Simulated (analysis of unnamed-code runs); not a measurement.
# Gap states of V_Zr in a monolayer of ZrBrN

A Zr vacancy (V_Zr) in a single layer of ZrBrN, cut from the R3̄m crystal, in a cell of 54 atoms before the defect (PBEsol). None of the levels drawn is filled.

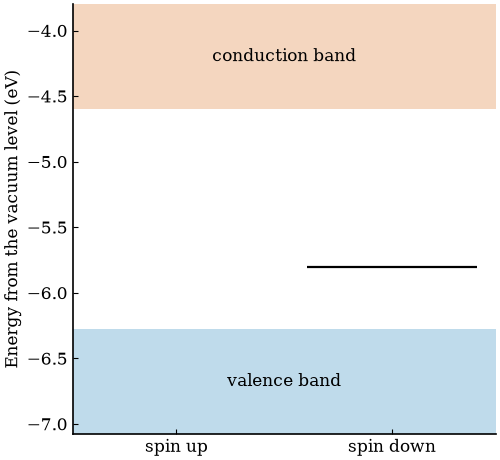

The host's gap runs from 6.28 to 4.60 eV below the vacuum, so it is 1.68 eV wide. PBEsol makes the gap too small as a rule. More than 0.15 eV from its edges the defect has no filled level, and one empty one, 0.47 eV (spin down) above the valence edge. The neutral defect costs 11.96 eV if Zr is exchanged with the pure element, which is one end of the range of conditions. A state with 0 μB lies only 0.01 eV higher, so which of them is lowest can hang on the functional. The layer was cut from the bulk crystal; whether it can stand alone isn't tested. These are one-particle levels of the neutral defect at the zone centre; they show where charge could go, not at which Fermi level the charge changes.

Values given without a source come from calculations.

Measured cost of this study's runs, whether or not they are used above (cutoff 420 eV), all on 4 threads of Intel Xeon 6975P-C (Granite Rapids), shared host:

| run | level | formula | atoms | k-mesh | wall time |
| --- | --- | --- | --- | --- | --- |
| cell relaxation | PBEsol | ZrBrN | 6 | 10×10×1 | 10 s |
| SCF | PBEsol | ZrBrN | 54 | 1×1×1 | 4.5 s |
| relaxation of atoms | PBEsol | ZrBrN | 54 | 1×1×1 | 21 s |
| SCF and bands | PBEsol | ZrBrN | 6 | 3×3×1 | 2.9 s |
| relaxation of atoms | PBEsol | Zr17Br18N18 | 53 | 1×1×1 | 37 s |
| relaxation of atoms | PBEsol, spin-polarised | Zr17Br18N18 | 53 | 1×1×1 | 7 min |
| SCF and DOS | PBEsol | Zr17Br18N18 | 53 | 1×1×1 | 44 s |
| SCF and DOS | PBEsol, spin-polarised | Zr17Br18N18 | 53 | 1×1×1 | 92 s |
